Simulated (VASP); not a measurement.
# BaTiO₃: zone-centre modes as displacements

BaTiO₃, cubic, space group Pm3̄m (No. 221), with a = 3.983 Å. The arrows show how the atoms move in one of the vibrations at the zone centre; half a period later all arrows turn round. Modes computed with PBEsol+D3(BJ)+U in VASP, at the computed lattice constants.

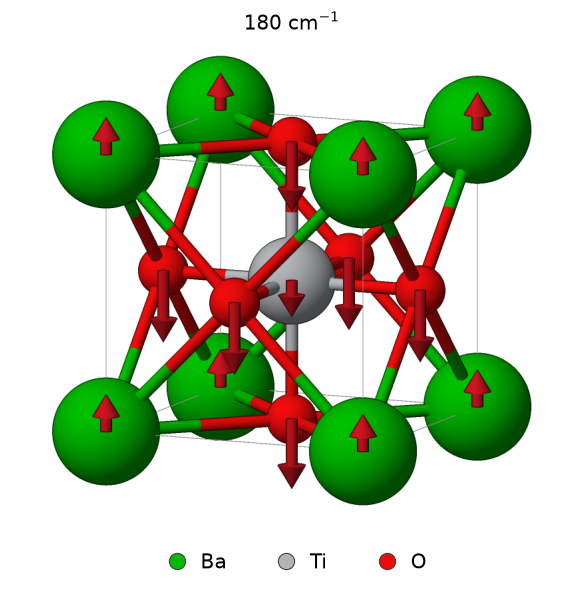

The mode at 180 cm⁻¹ is threefold, so the motion can also point elsewhere; in it O has 49 % of the kinetic energy.

Cost of the run (VASP, finite displacements, PBEsol+U+D3(BJ), spin-polarised, BaTiO3, 5 atoms, k-mesh 6×6×6, cutoff 520 eV): 11 min of wall time on 8 MPI ranks of AMD EPYC 7R43 (Zen 3), shared host.
